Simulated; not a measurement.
# The (100) face of CsCl-type HfRu (6-atom slab): surface electronic structure, part 2 of 2

How far below the vacuum do the levels of the (100) face of CsCl-type HfRu (6-atom slab) lie, and where along the normal do they sit? Spin–orbit coupling is left out of the bands unless a step names it.

DFT, PBEsol, plane-wave PAW, default files, scalar-relativistic (the session's first sound run).

So far: The structure; Bands by layer.

### 2. Bands by layer (continued)

This run's widths, added to any smearing of the DOS itself: Gaussian 0.6 eV, Lorentzian 0.1 eV plus 0.05 an eV of depth. Table of intensity by binding energy, zero at the Fermi level; values in % of the maximum within 13 eV:

| binding energy (eV) | 21.2 eV | 150 eV | 250 eV | 1486.7 eV | 9251.7 eV |
| --- | --- | --- | --- | --- | --- |
| 0.0 | 33.6 | 0.622 | 0.879 | 2.23 | 12.0 |
| 2.5 | 98.7 | 2.36 | 3.99 | 7.13 | 29.6 |
| 5.0 | 27.2 | 1.10 | 1.42 | 2.33 | 15.8 |
| 7.5 | 0.925 | 1.17 | 1.24 | 1.33 | 2.79 |
| 10.0 | 0.314 | 6.15 | 6.69 | 7.42 | 7.70 |
| 12.5 | - | 92.6 | 90.4 | 78.4 | 71.6 |
| 15.0 | - | 3.02 | 3.03 | 2.83 | 2.77 |
| 17.5 | - | 0.828 | 0.842 | 0.811 | 0.885 |
| 20.0 | - | 0.383 | 0.392 | 0.384 | 0.519 |
| 22.5 | - | 0.220 | 0.226 | 0.227 | 0.468 |
| 25.0 | - | 0.144 | 0.148 | 0.158 | 0.692 |
| 27.5 | - | 0.104 | 0.107 | 0.154 | 2.20 |

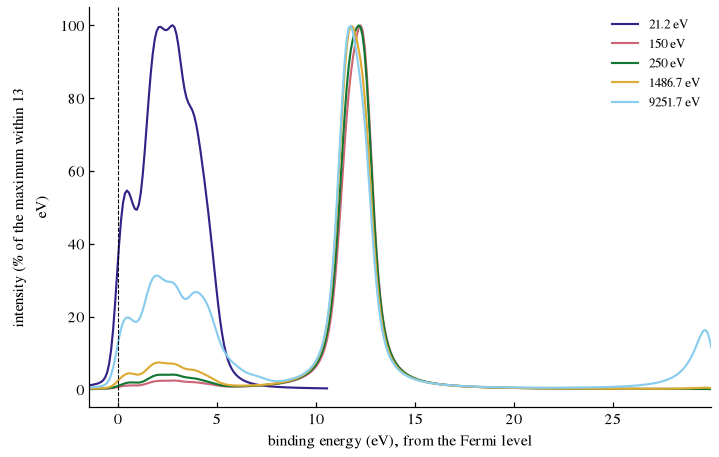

Intensity against binding energy.

Maxima picked by a test of local sharpness, so broad peaks and shoulders can be missing; peaks within 0.45 eV of a curve's cut are left out. Valence peaks, by row:

| photon energy (eV) | binding energy (eV) | height (% of the maximum within 13 eV) | main shell | its share (%) |
| --- | --- | --- | --- | --- |
| 21.2 | 2.8 | 100 | Ru 4d | 63.8 |
| 21.2 | 2.15 | 99.62 | Ru 4d | 65.28 |
| 21.2 | 0.5 | 54.6 | Ru 4d | 55.04 |
| 150 | 12.25 | 100 | Hf 4f | 99.99 |
| 250 | 12.2 | 100 | Hf 4f | 99.99 |
| 1487 | 11.8 | 100 | Hf 4f | 99.97 |
| 9252 | 11.75 | 100 | Hf 4f | 99.8 |
| 9252 | 3.95 | 26.75 | Hf 5d | 43.95 |
| 9252 | 1.95 | 31.28 | Hf 5d | 44.7 |
| 9252 | 0.5 | 19.78 | Hf 5d | 44.35 |

The planar mean, electrostatic potential oscillates, so the rows of the table below give means over windows of 1.62 Å about each position, cut where the curve ends. Its maxima inside the range that stand out by 2 % of the span (Å: eV): 7.8: -6.31, 9.4: -7.09, 11.0: -7.95, 12.7: -6.81, 14.3: -9.72. Its minima: 7.1: -15.5, 8.7: -10.9, 10.3: -16.7, 11.8: -11.2, 13.5: -17.1, 14.9: -11.6.

From the Fermi level. Planar mean, electrostatic potential against z; means over each step:

```csv
z (Å),"planar mean, electrostatic potential (eV)"
0.81,4.12
2.43,4.12
4.05,4.08
5.67,1.70
7.29,-10.7
8.91,-9.36
10.53,-12.3
12.15,-9.52
13.77,-13.2
15.39,-7.27
17.01,3.04
18.63,4.09
20.25,4.13
21.87,4.13
```

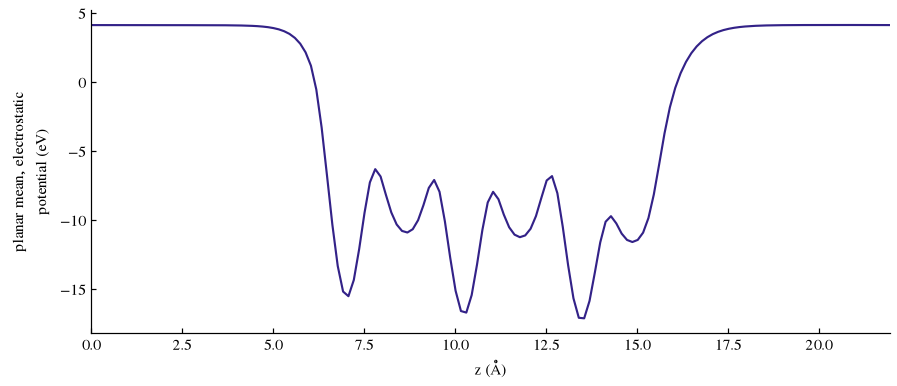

Planar mean, electrostatic potential, plotted against z.

Shapes are the site's partial DOS without matrix elements, which overweights lines from ligand s bands. Intensity against emission energy less the core level's binding energy, zero at the Fermi level; read off at these points; values in % of the unpolarised maximum:

| emission energy less the core level's binding energy (eV) | Hf L-beta5 | Ru L-beta2 |
| --- | --- | --- |
| -28.0 | 1.19 | 0.305 |
| -26.0 | 1.39 | 0.353 |
| -24.0 | 1.66 | 0.420 |
| -22.0 | 2.02 | 0.511 |
| -20.0 | 2.51 | 0.635 |
| -18.0 | 3.20 | 0.813 |
| -16.0 | 4.23 | 1.08 |
| -14.0 | 5.85 | 1.52 |
| -12.0 | 8.56 | 2.33 |
| -10.0 | 13.6 | 3.63 |
| -8.0 | 24.3 | 6.98 |
| -6.0 | 49.2 | 19.6 |
| -4.0 | 87.7 | 67.5 |
| -2.6 | 100.0 | 98.0 |
| -2.3 | 99.5 | 99.9 |
| -2.0 | 97.8 | 99.0 |
| 0.0 | 66.3 | 48.9 |

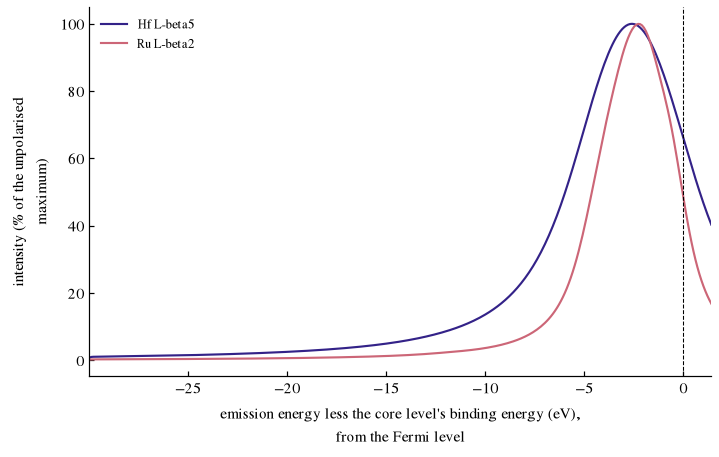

Intensity, plotted against emission energy less the core level's binding energy.

Recipe: projected DOS times atomic cross section and asymmetry factor (linear light, 30° from the polarisation), occupied states only, Fermi edge at 300 K, a Lorentzian width of 0.1 eV growing by 0.05 eV per eV of binding energy, and a resolution of 0.6 eV. Each atom is damped by exp[−depth/(λ cos θ)], θ = 45° from the normal, λ from the universal curve. Curves are cut 10 eV under the photon energy, above any shell that the free atom's threshold puts out of reach, or at the lower edge of the window: 10.6 eV at 21.2 eV, 30 eV at 150 eV, 30 eV at 250 eV, 30 eV at 1486.7 eV and 30 eV at 9251.7 eV. A star in tables and legends marks shells that hold the states left over by the projection (0.6 % of the filled ones), a stand-in for orbitals that the files don't project on. Matrix elements of the solid and inelastic losses aren't modelled, nor non-dipole terms, which matter above 3 keV.

How the area divides among the shells (%):

| shell | 21.2 eV | 150 eV | 250 eV | 1486.7 eV | 9251.7 eV |
| --- | --- | --- | --- | --- | --- |
| Hf 6s | 0.0 | 0.1 | 0.1 | 0.2 | 6.1 |
| Hf 5p | 0.0 | 0.0 | 0.0 | 0.3 | 6.8 |
| Hf 5d | 40.7 | 0.4 | 0.1 | 2.7 | 16.1 |
| Hf 4f | 0.0 | 96.3 | 94.1 | 88.7 | 55.5 |
| Ru 5s | 0.1 | 0.1 | 0.1 | 0.2 | 4.4 |
| Ru 4d | 59.0 | 3.0 | 5.6 | 7.9 | 10.7 |

The window's lower edge cuts through Hf 5p, so the shares at energies that reach it are artefacts of the cut.

Cross sections used, in Mb an electron:

```csv
shell,21.2 eV,150 eV,250 eV,1486.7 eV,9251.7 eV
Hf 6s,0.019,0.0051,0.0028,2.0e-4,7.6e-6
Hf 5p,-,0.038,0.021,0.0023,6.4e-5
Hf 5d,4.4,0.0071,0.0046,1.0e-3,7.9e-6
Hf 4f,-,0.50,0.41,0.0073,6.5e-6
Ru 5s,0.017,0.0090,0.0045,2.4e-4,6.5e-6
Ru 4d,3.8,0.047,0.050,0.0013,2.5e-6
```

Regions along c: top from 12.6 to 18.9 Å, middle from 9.4 to 12.6 Å, bottom from 3.0 to 9.4 Å.

States with weight above 0.08 nearest the zero at M of the zone, within the window kept, -7.5 to 1.7 eV (levels that the program groups as degenerate share a row):

```
E (eV)  weight, total  weight, top  weight, middle  weight, bottom
 -2.04           1.00         0.47            0.32            0.20
 -1.96           2.00         0.16            0.28            1.56
 -1.39           2.00         1.05            0.47            0.48
 -0.24           1.00         0.99            0.01            0.00
 -0.08           2.00         0.53            0.95            0.52
  0.10           1.00         0.00            0.98            0.01
  0.23           1.00         0.64            0.21            0.15
  0.54           1.00         0.26            0.52            0.21
  1.00           1.00         0.00            0.27            0.72
  1.14           1.00         0.00            0.00            1.00
```

States with weight above 0.08 nearest the zero at Γ of the zone, within the window kept, -7.5 to 1.7 eV (levels that the program groups as degenerate share a row):

```csv
E (eV),"weight, total","weight, top","weight, middle","weight, bottom"
-1.78,1.00,0.84,0.15,0.01
-1.62,2.00,0.04,1.75,0.21
-1.24,1.00,0.12,0.81,0.07
-0.59,1.00,0.51,0.37,0.11
-0.45,2.00,0.00,0.02,1.98
-0.15,1.00,0.82,0.03,0.14
0.01,1.00,0.16,0.04,0.80
0.17,1.00,0.00,0.03,0.97
0.77,1.00,0.43,0.18,0.38
1.71,2.00,1.09,0.75,0.15
```

States with weight above 0.08 nearest the zero at X of the zone, within the window kept, -7.5 to 1.7 eV (levels that the program groups as degenerate share a row):

| E (eV) | weight, total | weight, top | weight, middle | weight, bottom |
| --- | --- | --- | --- | --- |
| -0.84 | 1.00 | 0.28 | 0.39 | 0.33 |
| -0.78 | 1.00 | 0.00 | 0.07 | 0.93 |
| -0.54 | 1.00 | 0.05 | 0.19 | 0.77 |
| -0.46 | 1.00 | 0.39 | 0.21 | 0.40 |
| -0.29 | 1.00 | 0.38 | 0.37 | 0.25 |
| 0.25 | 1.00 | 0.63 | 0.21 | 0.15 |
| 0.51 | 1.00 | 0.58 | 0.41 | 0.02 |
| 0.95 | 1.00 | 0.35 | 0.47 | 0.19 |
| 1.11 | 1.00 | 0.13 | 0.25 | 0.62 |
| 1.36 | 1.00 | 0.47 | 0.14 | 0.38 |

The largest force component on a free atom is 0.043 eV/Å, a little over the usual target of 0.03 eV/Å. At the Fermi level the DOS is 4.05 states/eV a cell, and on the broadened curves Ru 4d holds 45 % of the total there.

### 3. With LDA

This step: DFT, LDA, plane-wave PAW, default files, scalar-relativistic.

The run is repeated with LDA on the same cell, to see how much the levels hang on the functional.

File input.yaml:

```yaml
crystal:
  lattice:
    - [3.233, 0.0, 0.0]
    - [0.0, 3.233, 0.0]
    - [0.0, 0.0, 22.0825]
  atoms:
    - { symbol: Hf, position: [1.0, 1.0, 0.6755841983] }
    - { symbol: Ru, position: [0.5, 0.5, 0.6093437895] }
    - { symbol: Hf, position: [1.0, 1.0, 0.5341884976] }
    - { symbol: Ru, position: [0.5, 0.5, 0.4635913495] }
    - { symbol: Hf, position: [1.0, 1.0, 0.390195856] }
    - { symbol: Ru, position: [0.5, 0.5, 0.316993094] }
kpoints:
  mp_grid: { grid: [12, 12, 1] }
scf:
  occupations: { method: fermi_dirac, width: 0.05 }
  n_extra_bands: 8
hamiltonian:
  xc: lda
  pseudopotentials: { kind: paw }
output:
  forces: true
  write_potential: true
  volumetric_format: []
  eigenstates:
    kpoints:
      - [0.5, 0.5, 0.0]
      - [0.475, 0.475, 0.0]
      - [0.45, 0.45, 0.0]
      - [0.425, 0.425, 0.0]
      - [0.4, 0.4, 0.0]
      - [0.375, 0.375, 0.0]
      # [... 40 more points ...]
      - [0.5, 0.42857143, 0.0]
      - [0.5, 0.46428571, 0.0]
    e_range: [-8.0, 4.0]
    unfold:
      supercell_matrix: [[1, 0, 0], [0, 1, 0], [0, 0, 1]]
      layers:
        axis: 3
        edges: [0.135854, 0.426893, 0.426993, 0.571666, 0.571766, 0.856723]
efield:
  axis: 3
  dipole_correction: true
```

On the command line:

```console
$ dft run input.yaml --threads 8 --pin off --max-ram 20480MiB --backend cpu --events-out ev --progress --plain --runs-dir out
```

Numbers of over 12 decimals in the logs are rounded to 6 here.

What it wrote:

```text
[...]
Crystal: 6 atoms, lattice volume = 230.813 Å³
Basis set: ecut = 420 eV, 4513 PW (Γ)
Bands: 71, of which v1, the nominal top of the filled ones, is band 63 counted from 1 (62 counted from 0)
Symmetry: 8 space group operations
[...]
k-points: 28 of 144
[...]
SCF iter   1: F=—  HF=-63705.271557 eV  |F-HF|=—  |Δ(HF+E_count)|=         —  Δρ=1.83e-2  dr2=7.01e0  ethr=1.77e-3  p=0.034 e·Å  D=2.63e-2 V/Å  ΔV_dip=-0.58 eV  dr2_dipole=4.44e0  V_vac-E_F(+/−)=4.13/4.71 eV  ⟨swp⟩=6.1  Hψ=6640  notcnv=0
[...]
SCF iter  11: F=-63705.109826 eV  HF=-63705.109826 eV  |F-HF|=7.23e-8  |Δ(HF+E_count)|=   5.76e-7  Δρ=3.50e-6  dr2=3.51e-8  ethr=7.94e-11  p=0.011 e·Å  D=8.29e-3 V/Å  ΔV_dip=-0.18 eV  dr2_dipole=5.28e-10  V_vac-E_F(+/−)=4.24/4.42 eV  ⟨swp⟩=12.0  Hψ=17038  notcnv=0
[...]
SCF 1 converged in 11 iterations: F = -63705.109826 eV  dr2 = 3.51e-8
[...]
NSCF: frozen V_eff on 48 k-points
[...]
SCF converged after 11 iterations
Free energy (F): -63705.109826 eV
[...]
Internal energy: -63705.079375 eV  (E = F + TS)
E sigma→0 (E₀):  -63705.094600 eV
Entropy (-TS):   -0.030451 eV (-5.075 meV/atom)
Fermi energy:    7.497067 eV
Dipole field:    D = 0.008263 V/Å  (p = 0.010540 e·Å, saw-weighted, corrected)
Work function:   Φ+ = 4.2379 eV   Φ− = 4.4213 eV
[...]
--- Forces (eV/Å), atoms counted from 1 ---
  atom   1  Hf     0.00000000     0.00000000    -0.40664284
  atom   2  Ru     0.00000000     0.00000000     0.10200734
  atom   3  Hf    -0.00000000     0.00000000    -0.04528045
  atom   4  Ru     0.00000000     0.00000000     0.04847172
  atom   5  Hf    -0.00000000     0.00000000    -2.43306274
  atom   6  Ru     0.00000000     0.00000000     2.73454431
  max |Σ_I F_I| component: 3.73e-5 eV/Å
--- Band table (eV; the first three rows and the last of 28) ---
  k-point 0: bands = [... 59 lower, 6.2733, 6.8935, 7.0601, 7.0601, 7.3499, 7.4870, 7.6799, 8.2450, ... 4 higher]
  k-point 1: bands = [... 59 lower, 6.1614, 6.9093, 7.0830, 7.1183, 7.3571, 7.5765, 7.6489, 8.3603, ... 4 higher]
  k-point 2: bands = [... 59 lower, 5.9746, 6.6955, 7.0945, 7.2396, 7.3646, 7.6965, 7.9251, 8.6614, ... 4 higher]
  k-point 27: bands = [... 59 lower, 7.2581, 7.4555, 7.4555, 7.5882, 7.7198, 8.0194, 8.4811, 8.6229, ... 4 higher]
```

Elapsed: 8.6 s, on 8 threads of INTEL XEON PLATINUM 8581C at 2.30GHz (Emerald Rapids), shared host; peak memory 1.3 GiB.

Numbers from this step:

```yaml
free_energy: -63705.1098 eV
energy_at_zero_smearing: -63705.0946 eV
smearing_term_ts: 0.03045 eV
fermi_energy: 7.497 eV
work_function_upper_face: 4.237 eV
work_function_lower_face: 4.421 eV
```

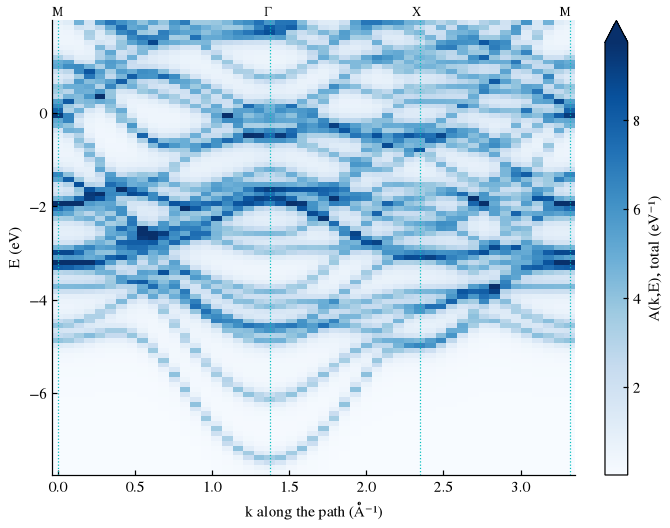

A(k,E), total over k along the path and E. Zero: Fermi level.

Peaks of A(k,E) at the labelled points: for each region the eleven nearest the zero at most, each over 6 % of that point's highest, and the highest may be left out; weight and spread sum the levels within three half widths or 0.3 eV, so near peaks share levels. Peaks of the spectral function, the first 40 of 127 rows:

```csv
point,weight on,E (eV),A (1/eV),weight near the peak,rms spread of levels (eV)
M,total,-2.98,9.152,5,0.132
M,total,-2.18,5.833,4,0.102
M,total,-1.96,10.59,4,0.102
M,total,-1.36,8.337,2,0
M,total,-0.22,5.652,3,0.093
M,total,-0.04,10.13,5,0.154
M,total,0.2,6.367,4,0.11
M,total,0.52,4.832,2,0.15
M,total,1,5.295,2,0.071
M,total,1.12,5.246,2,0.071
M,top,-4.86,2.296,0.559,0
M,top,-4.54,1.12,0.235,0
M,top,-3.74,1.777,0.388,0
M,top,-3.24,7.71,2.055,0.058
M,top,-2.02,2.355,0.657,0.043
M,top,-1.36,4.225,1.038,0
M,top,-0.24,4.349,1.519,0.094
M,top,-0.04,2.943,2.16,0.196
M,top,0.22,2.935,1.174,0.131
M,top,0.52,1.332,0.899,0.136
M,middle,-4.54,2.421,0.576,0
M,middle,-3.74,2.098,0.487,0
M,middle,-3.24,2.623,2.094,0.115
M,middle,-2.98,6.48,2.094,0.115
M,middle,-2,2.067,0.722,0.084
M,middle,-1.36,1.955,0.466,0
M,middle,-0.02,4.977,2.143,0.088
M,middle,0.08,5.265,2.129,0.086
M,middle,0.52,2.394,0.731,0.135
M,middle,0.98,1.217,0.272,0.005
M,bottom,-3.26,2.234,0.848,0.141
M,bottom,-2.98,1.536,0.848,0.141
M,bottom,-2.18,4.286,2.62,0.115
M,bottom,-1.94,6.907,2.62,0.115
M,bottom,-1.36,2.153,0.495,0
M,bottom,-0.04,2.246,0.695,0.11
M,bottom,0.22,0.953,0.695,0.11
M,bottom,0.52,1.103,0.369,0.148
M,bottom,1,3.979,1.725,0.07
M,bottom,1.12,4.748,1.725,0.07
```

The planar mean, electrostatic potential oscillates, so the rows of the table below give means over windows of 1.62 Å about each position, cut where the curve ends. Its maxima inside the range that stand out by 2 % of the span (Å: eV): 7.8: -6.17, 9.4: -6.95, 11.0: -7.81, 12.7: -6.67, 14.3: -9.57. Its minima: 7.1: -15.4, 8.7: -10.8, 10.3: -16.6, 11.8: -11.1, 13.5: -17.0, 14.9: -11.5.

From the Fermi level. Table of planar mean, electrostatic potential by z; means over each step:

| z (Å) | planar mean, electrostatic potential (eV) |
| --- | --- |
| 0.81 | 4.39 |
| 2.43 | 4.42 |
| 4.05 | 4.38 |
| 5.67 | 1.95 |
| 7.29 | -10.6 |
| 8.91 | -9.23 |
| 10.53 | -12.2 |
| 12.15 | -9.39 |
| 13.77 | -13.1 |
| 15.39 | -7.12 |
| 17.01 | 3.16 |
| 18.63 | 4.20 |
| 20.25 | 4.24 |
| 21.87 | 4.29 |

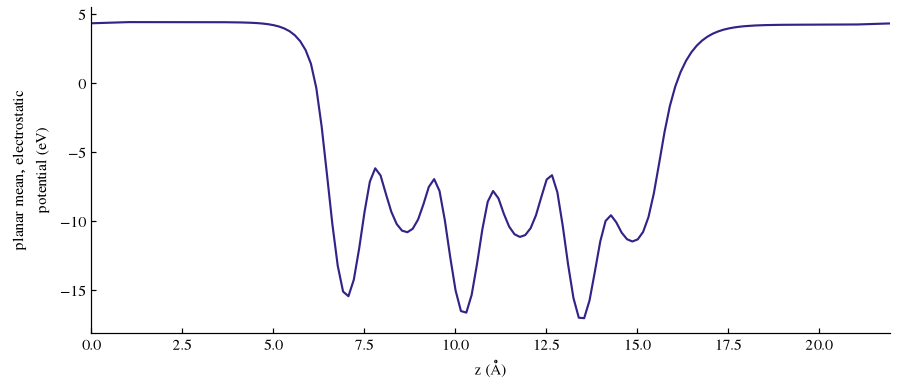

Planar mean, electrostatic potential, plotted against z.

The two runs compared:

```csv
quantity,this run,base run,difference
"work function, upper face (eV)",4.2374,4.132,0.105
"work function, lower face (eV)",4.4215,4.1212,0.300
```

One result that differs is the work function, lower face, 4.42 eV against 4.12 eV.

### 4. What came out

| Item | Value |
| --- | --- |
| work function | 4.13 eV |
| states held at the top | -0.15 eV at Γ (82 % in the top region); -0.24 eV at M (99 % in the top region) |
| Ru 4d centre of the filled part above −10 eV, from the plotted curve, middle | -2.70 eV |
| Hf 5d centre of the filled part above −10 eV, from the plotted curve, layer 1 | -2.31 eV |
| Hf 5d centre of the filled part above −10 eV, from the plotted curve, layer 3 | -2.97 eV |

What this shows: The Fermi level of the (100) face of CsCl-type HfRu (6-atom slab) lies 4.13 eV below the vacuum. 2 levels of weight over 0.3 between −3.0 and 1.7 eV at the labelled points keep to the outer layers (over 60 % in the top region, under 6 % in the middle), as surface states do (in so thin a slab a quantum-well level with a node in the middle can look the same); of these the nearest to the zero is at -0.15 eV (Γ). At 21.2 eV the valence spectrum has its highest listed peaks within 10.2 eV at 0.5 eV (Ru 4d), 2.1 eV (Ru 4d) and 2.8 eV (Ru 4d). At 1486.7 eV the valence spectrum has its highest listed peak within 13 eV at 11.8 eV (Hf 4f). The shell named is the one with most of the intensity, cross sections included, not always the one with most states there. With LDA, the work function moves from 4.13 to 4.24 eV. Semilocal functionals put filled localised shells such as Hf 4f too near the top of the filled states. The window's lower edge cuts through the Hf 5p line, so its counts, centres and shares of the area are artefacts of the cut. Small or evenly spaced maxima in the DOS and spectra can be ripples of the k-mesh or the slab's few quantum-well levels. Spin–orbit coupling is left out, which matters for the heavy atoms here. The slab's own atoms span 7.9 Å, so bulk bands appear as a few quantum-well levels, and states of the two faces can mix. The program warns of density or levels in the vacuum in some of these runs, so vacuum levels and energy differences can be a little off.

[Logs are printed without paths, hosts, clocks, repeated set-up lines and the standing remarks that a program may print on its own settings, such as how far it seeks lower states.]

[Hosts, paths, dates, database ids (printed as entryN), source tags and the programs' standing remarks are cut or masked in the printed files.]

[Maps of the electrostatic potential energy from the program leave out the sawtooth potential of an applied field or a dipole correction, so their vacuum need not be flat; work functions include it.]
